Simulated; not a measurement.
**Energy of NbRu along a strain of the cell**

System: NbRu (P4/mmm, 2 atoms in the cell).
Method: DFT PBEsol, scalar-relativistic, plane waves, PAW, no spin polarisation.

The 5 runs differ only in the geometry, by a strain of the cell at fixed fractional positions. Against run 3, the strain is εxx = η and εyy = η. The structure derives from an entry of the Crystallography Open Database.

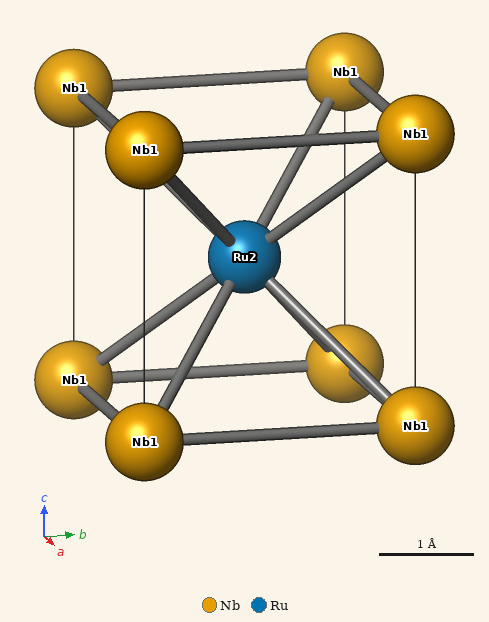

Figure 1. The structure of run 3 (ball-and-stick view of the cell of the calculation, seen slightly off an axis; atoms are numbered from 1 in the order of the input). An atom can appear more than once, as a periodic image.

**Input of run 3**
```yaml
crystal:
  lattice:
    - [3.0, 0.0, 0.0]
    - [0.0, 3.0, 0.0]
    - [0.0, 0.0, 3.211]
  atoms:
    - { symbol: Nb, position: [0.0, 0.0, 0.0] }
    - { symbol: Ru, position: [0.5, 0.5, 0.5] }
basis:
  ecutwfc: 420
kpoints:
  mp_grid: { grid: [16, 16, 14] }
hamiltonian:
  xc: pbesol
scf:
  occupations: { method: gaussian, width: 0.15 }
output:
  forces: true
  stress: true
  eigenvalues: true
```

Command:
```bash
dft run input.yaml --threads 1 --pin off --max-ram 2560MiB --backend cpu --events-out ev --progress --plain --runs-dir out
```

Run 4 differs from it as follows:
```diff
-    - [3.0, 0.0, 0.0]
-    - [0.0, 3.0, 0.0]
+    - [3.075, 0.0, 0.0]
+    - [0.0, 3.075, 0.0]
```

**Results, with one run withheld**

| run | strain parameter η (%) | free energy per atom, from the lowest run given (meV) | pressure (GPa) |
| --- | --- | --- | --- |
| 1 | −5.0000 | 377.40 | 62.38 |
| 2 | −2.5000 | 159.97 | 39.08 |
| 3 | 0.0000 | 34.98 | 20.18 |
| 4 | 2.5000 | ? | ? |
| 5 | 5.0000 | 0.00 | −6.94 |

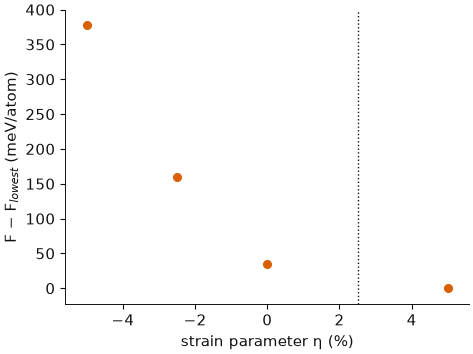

Figure 2. Free energy per atom of the runs given; the dotted line marks run 4.

Estimate the energy of run 4 from the others.

A quadratic polynomial in the coordinate, fitted to the 4 runs given, misses them by at most 4.53 meV per atom. With x = η + 0.6250, it reads F = 57.473 − 45.341 x + 6.2621 x² (meV per atom). At run 4 it gives −23.06 meV per atom, and the run itself gives −12.88. The fit has its minimum at η = 2.9953 %. The fit misses that run by 10.18 meV per atom.

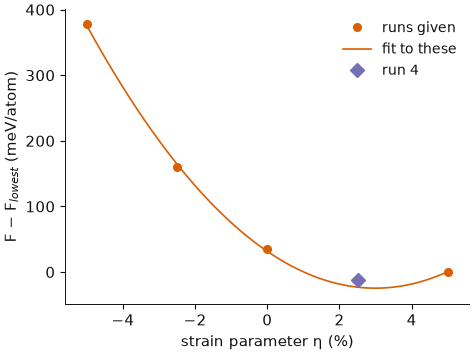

Figure 3. The fit and the withheld run.

**Output, shortened to warnings, some set-up lines, iterations and results (run 4)**
```
Basis set: ecut = 420 eV, 603 PW (Γ), exchange–correlation on 48×48×48 points (8 copies of the dense FFT grid, shifted against one another)
Symmetry: 16 space group operations
k-points: 360 of 3584
Initial density: superposition of atomic densities (neutral atoms: chi_scale 0, normalization atom), corrected by the library's trained network
[...]
SCF iter   1: F=—  HF=-10312.279894 eV  |F-HF|=—  |Δ(HF+E_count)|=         —  Δρ=9.25e-3  dr2=2.75e-2  ethr=1.77e-3  ⟨swp⟩=5.0  Hψ=28001  notcnv=0
SCF iter   2: F=—  HF=-10312.276913 eV  |F-HF|=—  |Δ(HF+E_count)|=   2.98e-3  Δρ=4.94e-3  dr2=8.65e-3  ethr=9.49e-5  ⟨swp⟩=1.4  Hψ=9854  notcnv=0
SCF iter   3: F=—  HF=-10312.275521 eV  |F-HF|=—  |Δ(HF+E_count)|=   1.39e-3  Δρ=5.03e-4  dr2=7.26e-5  ethr=2.98e-5  ⟨swp⟩=2.3  Hψ=10406  notcnv=0
SCF iter   4: F=—  HF=-10312.275520 eV  |F-HF|=—  |Δ(HF+E_count)|=   9.24e-7  Δρ=1.28e-4  dr2=3.27e-6  ethr=2.50e-7  ⟨swp⟩=2.0  Hψ=10434  notcnv=0
SCF iter   5: F=—  HF=-10312.275520 eV  |F-HF|=—  |Δ(HF+E_count)|=   3.73e-7  Δρ=3.79e-5  dr2=3.02e-7  ethr=1.13e-8  ⟨swp⟩=2.0  Hψ=10857  notcnv=0
SCF iter   6: F=-10312.275520 eV  HF=-10312.275520 eV  |F-HF|=1.03e-9  |Δ(HF+E_count)|=   1.02e-7  Δρ=4.73e-6  dr2=2.54e-9  ethr=3.45e-10  ⟨swp⟩=4.1  Hψ=24515  notcnv=0
SCF 1 converged in 6 iterations: F = -10312.275520 eV  dr2 = 2.54e-9
SCF converged after 6 iterations
Free energy (F): -10312.275520 eV
Harris-Foulkes:  -10312.275520 eV  (|F-HF|=1.03e-9)
Internal energy: -10312.246396 eV  (E = F + TS)
E sigma→0 (E₀):  -10312.260958 eV
Entropy (-TS):   -0.029124 eV (-14.562 meV/atom)
Fermi energy:    21.842270 eV
--- Per-component energies (eV) ---
  E_band       = -115.059074
  E_kinetic    = 912.960755
  E_local      = -2002.974147  (includes V_loc(G=0)·N_el)
  E_nonlocal   = 465.960237
  E_hartree    = 647.014767
  E_xc         = -365.411257
  E_vxc        = -453.079502  (∫ρ·V_xc dr)
  E_paw        = -6417.501045  (= ΣΔE_a)
  E_vpaw       = -331.955095  (= ΣTr[D̂ρ^β])
  E_aug_tail   = -0.000189  (compensation charges beyond the density's cutoff)
  E_ewald      = -3552.737522
  E_core_change = 0.442005  (= ΣΔE_core)
  E_smearing   = -0.029124  (= −TS)
  E_closure    = -0.000000  (closes the sum)
  Σ components = -10312.275520   (vs F -10312.275520, Δ=0.00e0)
--- Forces (eV/Å), atoms counted from 1 ---
  atom   1  Nb    -0.00000000     0.00000000     0.00000000
  atom   2  Ru     0.00000000    -0.00000000    -0.00000000
  max |Σ_I F_I| component: 6.35e-29 eV/Å
--- Stress (GPa, compression-positive) ---
        3.150746      -0.000000       0.000000
       -0.000000       3.150746      -0.000000
        0.000000      -0.000000       8.698179
  P = ⅓ Tr σ = 4.9999 GPa (49.999 kbar)
```

Timing: 5 timed runs behind this (PBEsol single point; inputs of 2 atoms) took 8.5 to 14 s of wall time each (median 12 s), on one thread of Arm Neoverse V1. The hosts were shared, so the times are rough. The program was a development build.
